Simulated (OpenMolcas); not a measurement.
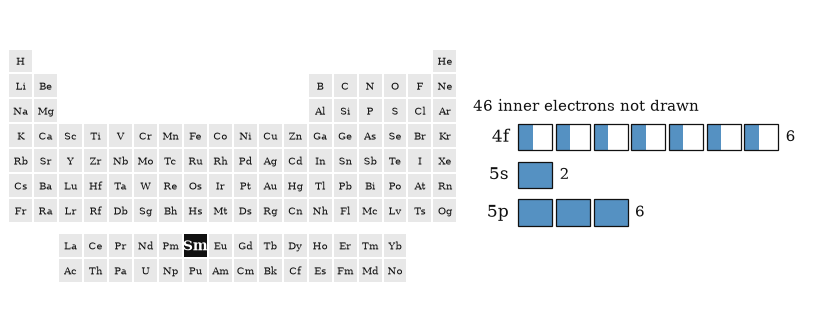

Left, the place of samarium in the periodic table; right, the outer shells of the leading configuration of the lowest level: a box for each of the 2l + 1 orbitals, shaded by the share of the shell that is filled, with the electron count at the right.

Sm²⁺: multiconfigurational calculation (part 1 of 2)

Sm²⁺, among 4 point charges of −2 e at 2.5 Å, tetrahedron (Td), whose field is part of the energies. Computed at this level: state-averaged CASSCF, active space 6 electrons in the shell 4f, basis ANO-RCC-VDZP, DKH2 scalar Hamiltonian, spin-orbit coupling by RASSI with atomic mean-field integrals (OpenMolcas).

**Input**
```
&GATEWAY
Coord
1

Sm 0.0 0.0 0.0
Basis=ANO-RCC-VDZP
Group=NoSym
NoMove
AngMom=0.0 0.0 0.0
AMFI
XField
4 Angstrom 0
1.443376 1.443376 1.443376 -2.000000
1.443376 -1.443376 -1.443376 -2.000000
-1.443376 1.443376 -1.443376 -2.000000
-1.443376 -1.443376 1.443376 -2.000000
&SEWARD
&RASSCF
FileOrb=start.orb
Symmetry=1
Spin=7
nActEl=6 0 0
Inactive=27
Ras2=7
CIRoot=7 7 1
SDav=7
CIMx=300
Iter=120 100
PrWF=0.3
OrbListing=Nothing
MaxOrb=0
>>> COPY $Project.JobIph JOB001
&RASSCF
FileOrb=start.orb
Symmetry=1
Spin=5
nActEl=6 0 0
Inactive=27
Ras2=7
CIRoot=140 140 1
SDav=140
CIMx=300
Iter=120 100
PrWF=0.3
OrbListing=Nothing
MaxOrb=0
CIOnly
>>> COPY $Project.JobIph JOB002
&RASSCF
FileOrb=start.orb
Symmetry=1
Spin=3
nActEl=6 0 0
Inactive=27
Ras2=7
CIRoot=162 162 1
SDav=588
CIMx=300
Iter=120 100
PrWF=0.3
OrbListing=Nothing
MaxOrb=0
CIOnly
>>> COPY $Project.JobIph JOB003
&RASSCF
FileOrb=start.orb
Symmetry=1
Spin=1
nActEl=6 0 0
Inactive=27
Ras2=7
CIRoot=162 162 1
SDav=490
CIMx=300
Iter=120 100
PrWF=0.3
OrbListing=Nothing
MaxOrb=0
CIOnly
>>> COPY $Project.JobIph JOB004
&RASSI
NrOfJobIphs=3 7 86 77
1 2 3 4 5 6 7
1 2 3 4 5 6 7 8 9 10 11 12 13 14 15 16 17 18 19 20 21 22 23 24 25 26 27
28 29 30 31 32 33 34 35 36 37 38 39 40 41 42 43 44 45 46 47 48 49 50 51
52 53 54 55 56 57 58 59 60 61 62 63 64 65 66 67 68 69 70 71 72 73 74 75
76 77 78 79 80 81 82 83 84 85 86
1 2 3 4 5 6 7 8 9 10 11 12 13 14 15 16 17 18 19 20 21 22 23 24 25 26 27
28 29 30 31 32 33 34 35 36 37 38 39 40 41 42 43 44 45 46 47 48 49 50 51
52 53 54 55 56 57 58 59 60 61 62 63 64 65 66 67 68 69 70 71 72 73 74 75
76 77
IphNames
JOB001
JOB002
JOB003
EJob
SpinOrbit
DIPRint=1.0
SOCoupling=1000.0
Subsets=2
Property=9
'ANGMOM' 1 'ANGMOM' 2 'ANGMOM' 3 'MLTPL  1' 1 'MLTPL  1' 2 'MLTPL  1' 3
'AMFI' 1 'AMFI' 2 'AMFI' 3
SOProperty=3
'ANGMOM' 1 'ANGMOM' 2 'ANGMOM' 3
```

The file start.orb holds starting orbitals from an earlier step. A driver script formed the levels outside the program, from RASSI's spin-orbit matrix and the active-space energies, averaged over the components of each term or state.

Hardware: 1 thread of Arm Neoverse V1, 24 GiB of memory available, shared host.

Command:
```bash
OMP_NUM_THREADS=1 MOLCAS_MEM=2252 MOLCAS_PROJECT=a pymolcas a.inp > a.log  # once for each step of the input, in one work folder
```

**The program's output (extracts)**
```
--- SEWARD ---
Basis set label: SM.ANO-RCC...7S6P4D2F1G.

      Electronic valence basis set:
      ------------------
      Associated Effective Charge  62.000000 au
      Associated Actual Charge     62.000000 au
      Nuclear Model: Point charge

      Shell  nPrim  nBasis  Cartesian Spherical Contaminant
         s      25       7        X
         p      22       6        X
         d      15       4                 X
         f      11       2                 X
         g       4       1                 X
                  Relativistic Douglas-Kroll-Hess integrals:
                    - DKH order of Hamiltonian: 2
                    - DKH order of Properties : 0
                  Atomic mean-field integrals
--- RASSCF ---
Wave function specifications:
      -----------------------------

      Number of closed shell electrons          54
      Number of electrons in active shells       6
      Max number of holes in RAS1 space          0
      Max nr of electrons in RAS3 space          0
      Number of inactive orbitals               27
      Number of active orbitals                  7
      Number of secondary orbitals              34
      Spin quantum number                      3.0
      State symmetry                             1
Orbital specifications:
      -----------------------

      Symmetry species                           1
                                                 a
      Frozen orbitals                            0
      Inactive orbitals                         27
      Active orbitals                            7
      RAS1 orbitals                              0
      RAS2 orbitals                              7
      RAS3 orbitals                              0
      Secondary orbitals                        34
      Deleted orbitals                           0
      Number of basis functions                 68
      Number of CSFs                             7
      Number of root(s) required                 7
      Iter CI   SX   CI       RASSCF       Energy    max ROT     max BLB   max BLB  Level Ln srch  Step   QN
          iter iter root      energy       change     param      element    value   shift minimum  type update
 Nr of preliminary CI iterations:   1
      Total energies have been shifted. Add               -10000.00 au
        1   1    9    0  -421.25961349    0.00E+00  -2.36E-02   27  43 1  5.81E-02*  0.76   0.00    SX    NO
        2   1    9    0  -421.27118690   -1.16E-02* -1.18E-02   16  40 1  3.48E-02*  0.66   0.00    SX    NO
        3   1    9    0  -421.27446868   -3.28E-03*  1.14E-02   26  46 1  1.85E-02*  0.71   0.00    SX    NO
        4   1    8    0  -421.27557463   -1.11E-03*  4.83E-03   19  48 1 -1.05E-02*  0.68   0.00    SX    NO
        5   1    8    0  -421.27597876   -4.04E-04* -5.22E-03   26  46 1  6.03E-03*  0.69   0.89    QN   YES
        6   1    8    0  -421.27617370   -1.95E-04* -5.03E-03   26  46 1  2.56E-03*  0.69   1.99    LS   YES
        7   1    8    0  -421.27623784   -6.41E-05* -2.38E-03   26  41 1 -1.58E-03*  0.68   1.02    QN   YES
        8   1    7    0  -421.27625435   -1.65E-05* -1.56E-03   27  43 1 -1.08E-03*  0.68   1.66    LS   YES
        9   1    7    0  -421.27625746   -3.11E-06*  7.87E-04   27  43 1 -1.27E-03*  0.68   1.01    QN   YES
       10   1    7    0  -421.27626178   -4.33E-06*  8.07E-04   27  43 1 -6.18E-04*  0.68   2.03    LS   YES
       11   1    7    0  -421.27626328   -1.50E-06* -1.72E-04   25  49 1  2.47E-04*  0.68   1.00    QN   YES
       12   1    6    0  -421.27626348   -1.97E-07* -1.52E-04   26  51 1  1.03E-04*  0.68   1.88    LS   YES
       13   1    6    0  -421.27626353   -5.55E-08* -7.27E-05   24  54 1 -4.83E-05   0.68   1.00    QN   YES
       14   1    5    0  -421.27626354   -6.96E-09  -7.70E-05   27  48 1 -1.64E-05   0.68   1.86    QN   YES
      Convergence after 14 iterations
       15   1    5    0  -421.27626354   -2.49E-09  -7.70E-05   24  54 1  5.84E-06   0.68   1.86    QN   YES
      Natural orbitals and occupation numbers for root  1
      sym 1:   1.000000  -0.000000   1.000000   1.000000   1.000000   1.000000   1.000000
      Natural orbitals and occupation numbers for root  2
      sym 1:   0.000000   1.000000   1.000000   1.000000   1.000000   1.000000   1.000000
      Natural orbitals and occupation numbers for root  3
      sym 1:   1.000000   1.000000   1.000000   1.000000   1.000000   1.000000   0.000000
::    RASSCF root number  1 Total energy: -10421.27779710
::    RASSCF root number  2 Total energy: -10421.27648997
::    RASSCF root number  3 Total energy: -10421.27648997
::    RASSCF root number  4 Total energy: -10421.27648997
::    RASSCF root number  5 Total energy: -10421.27552593
::    RASSCF root number  6 Total energy: -10421.27552593
::    RASSCF root number  7 Total energy: -10421.27552593
--- RASSCF ---
Wave function specifications:
      -----------------------------

      Number of closed shell electrons          54
      Number of electrons in active shells       6
      Max number of holes in RAS1 space          0
      Max nr of electrons in RAS3 space          0
      Number of inactive orbitals               27
      Number of active orbitals                  7
      Number of secondary orbitals              34
      Spin quantum number                      2.0
      State symmetry                             1
Orbital specifications:
      -----------------------

      Symmetry species                           1
                                                 a
      Frozen orbitals                            0
      Inactive orbitals                         27
      Active orbitals                            7
      RAS1 orbitals                              0
      RAS2 orbitals                              7
      RAS3 orbitals                              0
      Secondary orbitals                        34
      Deleted orbitals                           0
      Number of basis functions                 68
      Number of CSFs                           140
      Number of root(s) required               140
      Iter CI   SX   CI       RASSCF       Energy    max ROT     max BLB   max BLB  Level Ln srch  Step   QN
          iter iter root      energy       change     param      element    value   shift minimum  type update
 Nr of preliminary CI iterations:   1
        1   1    0    0-10421.07669821    0.00E+00   0.00E+00   31  56 1 -1.77E-02*  0.00   0.00    SX    NO
      Natural orbitals and occupation numbers for root  1
      sym 1:   0.952357   0.822994   0.796577   0.857438   0.809482   0.810472   0.950680
      Natural orbitals and occupation numbers for root  2
      sym 1:   0.775198   0.822994   0.856045   0.928372   0.927206   0.911965   0.778220
      Natural orbitals and occupation numbers for root  3
      sym 1:   0.765695   0.905917   0.928095   0.791230   0.821374   0.874559   0.913131
::    RASSCF root number  1 Total energy: -10421.17794575
::    RASSCF root number  2 Total energy: -10421.17794575
::    RASSCF root number  3 Total energy: -10421.17770277
::    RASSCF root number  4 Total energy: -10421.17770277
::    RASSCF root number  5 Total energy: -10421.17770277
::    RASSCF root number  6 Total energy: -10421.16443067
::    RASSCF root number  7 Total energy: -10421.16434380
::    RASSCF root number  8 Total energy: -10421.16434380
::    RASSCF root number  9 Total energy: -10421.16434380
::    RASSCF root number 10 Total energy: -10421.16428958
::    RASSCF root number 11 Total energy: -10421.16428958
::    RASSCF root number 12 Total energy: -10421.16350044
::    RASSCF root number 13 Total energy: -10421.16350044
::    RASSCF root number 14 Total energy: -10421.16350044
::    RASSCF root number 15 Total energy: -10421.16294287
::    RASSCF root number 16 Total energy: -10421.16294287
::    RASSCF root number 17 Total energy: -10421.16294287
::    RASSCF root number 18 Total energy: -10421.16264975
::    RASSCF root number 19 Total energy: -10421.16264975
::    RASSCF root number 20 Total energy: -10421.16251198
::    RASSCF root number 21 Total energy: -10421.16251198
::    RASSCF root number 22 Total energy: -10421.16251198
::    RASSCF root number 23 Total energy: -10421.15873341
::    RASSCF root number 24 Total energy: -10421.15873341
::    RASSCF root number 25 Total energy: -10421.15873341
::    RASSCF root number 26 Total energy: -10421.15811078
::    RASSCF root number 27 Total energy: -10421.15805323
::    RASSCF root number 28 Total energy: -10421.15805323
::    RASSCF root number 29 Total energy: -10421.15805323
::    RASSCF root number 30 Total energy: -10421.15798592
--- RASSCF ---
Wave function specifications:
      -----------------------------

      Number of closed shell electrons          54
      Number of electrons in active shells       6
      Max number of holes in RAS1 space          0
      Max nr of electrons in RAS3 space          0
      Number of inactive orbitals               27
      Number of active orbitals                  7
      Number of secondary orbitals              34
      Spin quantum number                      1.0
      State symmetry                             1
Orbital specifications:
      -----------------------

      Symmetry species                           1
                                                 a
      Frozen orbitals                            0
      Inactive orbitals                         27
      Active orbitals                            7
      RAS1 orbitals                              0
      RAS2 orbitals                              7
      RAS3 orbitals                              0
      Secondary orbitals                        34
      Deleted orbitals                           0
      Number of basis functions                 68
      Number of CSFs                           588
      Number of root(s) required               162
      Iter CI   SX   CI       RASSCF       Energy    max ROT     max BLB   max BLB  Level Ln srch  Step   QN
          iter iter root      energy       change     param      element    value   shift minimum  type update
 Nr of preliminary CI iterations:   1
        1   1    0    0-10421.07030980    0.00E+00   0.00E+00   31  56 1 -1.91E-02*  0.00   0.00    SX    NO
      Natural orbitals and occupation numbers for root  1
      sym 1:   0.814307   0.895015   0.810564   0.884455   0.886274   0.887159   0.822227
      Natural orbitals and occupation numbers for root  2
      sym 1:   0.810365   0.895003   0.814911   0.886348   0.884429   0.887166   0.821778
      Natural orbitals and occupation numbers for root  3
      sym 1:   0.818775   0.893918   0.814449   0.888493   0.882226   0.888739   0.813400
::    RASSCF root number  1 Total energy: -10421.09465063
::    RASSCF root number  2 Total energy: -10421.09465063
::    RASSCF root number  3 Total energy: -10421.09465063
::    RASSCF root number  4 Total energy: -10421.08993188
::    RASSCF root number  5 Total energy: -10421.08993188
::    RASSCF root number  6 Total energy: -10421.08993188
::    RASSCF root number  7 Total energy: -10421.08990816
::    RASSCF root number  8 Total energy: -10421.08990816
::    RASSCF root number  9 Total energy: -10421.08990816
::    RASSCF root number 10 Total energy: -10421.08988915
::    RASSCF root number 11 Total energy: -10421.08988915
::    RASSCF root number 12 Total energy: -10421.08944280
::    RASSCF root number 13 Total energy: -10421.08944280
::    RASSCF root number 14 Total energy: -10421.08944280
::    RASSCF root number 15 Total energy: -10421.08943820
::    RASSCF root number 16 Total energy: -10421.08943820
::    RASSCF root number 17 Total energy: -10421.08943820
::    RASSCF root number 18 Total energy: -10421.08933899
::    RASSCF root number 19 Total energy: -10421.08933899
::    RASSCF root number 20 Total energy: -10421.08929728
::    RASSCF root number 21 Total energy: -10421.08929728
::    RASSCF root number 22 Total energy: -10421.08929728
::    RASSCF root number 23 Total energy: -10421.08923776
::    RASSCF root number 24 Total energy: -10421.08923776
::    RASSCF root number 25 Total energy: -10421.08923776
::    RASSCF root number 26 Total energy: -10421.08917912
::    RASSCF root number 27 Total energy: -10421.08616286
::    RASSCF root number 28 Total energy: -10421.08616286
::    RASSCF root number 29 Total energy: -10421.08616286
::    RASSCF root number 30 Total energy: -10421.08615548
--- RASSCF ---
Wave function specifications:
      -----------------------------

      Number of closed shell electrons          54
      Number of electrons in active shells       6
      Max number of holes in RAS1 space          0
      Max nr of electrons in RAS3 space          0
      Number of inactive orbitals               27
      Number of active orbitals                  7
      Number of secondary orbitals              34
      Spin quantum number                      0.0
      State symmetry                             1
Orbital specifications:
      -----------------------

      Symmetry species                           1
                                                 a
      Frozen orbitals                            0
      Inactive orbitals                         27
      Active orbitals                            7
      RAS1 orbitals                              0
      RAS2 orbitals                              7
      RAS3 orbitals                              0
      Secondary orbitals                        34
      Deleted orbitals                           0
      Number of basis functions                 68
      Number of CSFs                           490
      Number of root(s) required               162
      Iter CI   SX   CI       RASSCF       Energy    max ROT     max BLB   max BLB  Level Ln srch  Step   QN
          iter iter root      energy       change     param      element    value   shift minimum  type update
 Nr of preliminary CI iterations:   1
        1   1    0    0-10421.02330096    0.00E+00   0.00E+00   31  56 1 -2.32E-02*  0.00   0.00    SX    NO
      Natural orbitals and occupation numbers for root  1
      sym 1:   0.820564   0.889484   0.820564   0.882941   0.882941   0.882941   0.820564
      Natural orbitals and occupation numbers for root  2
      sym 1:   0.751588   0.985916   0.501540   1.029401   1.047797   1.055586   0.628172
      Natural orbitals and occupation numbers for root  3
      sym 1:   1.055639   0.984217   0.663608   1.047797   0.480813   1.033675   0.734251
::    RASSCF root number  1 Total energy: -10421.05699605
::    RASSCF root number  2 Total energy: -10421.05355814
::    RASSCF root number  3 Total energy: -10421.05355814
::    RASSCF root number  4 Total energy: -10421.05355814
::    RASSCF root number  5 Total energy: -10421.05349318
::    RASSCF root number  6 Total energy: -10421.05349318
::    RASSCF root number  7 Total energy: -10421.05342813
::    RASSCF root number  8 Total energy: -10421.05342813
::    RASSCF root number  9 Total energy: -10421.05342813
::    RASSCF root number 10 Total energy: -10421.05340856
::    RASSCF root number 11 Total energy: -10421.05334767
::    RASSCF root number 12 Total energy: -10421.05334767
::    RASSCF root number 13 Total energy: -10421.05334767
::    RASSCF root number 14 Total energy: -10421.05308413
::    RASSCF root number 15 Total energy: -10421.05289265
::    RASSCF root number 16 Total energy: -10421.05289265
::    RASSCF root number 17 Total energy: -10421.05289265
::    RASSCF root number 18 Total energy: -10421.05282287
::    RASSCF root number 19 Total energy: -10421.05282287
::    RASSCF root number 20 Total energy: -10421.05282287
::    RASSCF root number 21 Total energy: -10421.05201559
::    RASSCF root number 22 Total energy: -10421.05199737
::    RASSCF root number 23 Total energy: -10421.05199737
::    RASSCF root number 24 Total energy: -10421.05199737
::    RASSCF root number 25 Total energy: -10421.05198874
::    RASSCF root number 26 Total energy: -10421.05198874
::    RASSCF root number 27 Total energy: -10421.04841086
::    RASSCF root number 28 Total energy: -10421.04841086
::    RASSCF root number 29 Total energy: -10421.04839651
::    RASSCF root number 30 Total energy: -10421.04839651
```

(Continued in part 2.) Outcome of the run: converged.

Cost: the OpenMolcas run behind this took 1.7 min (wall time) on one thread of Arm Neoverse V1. The machine was shared with other jobs.
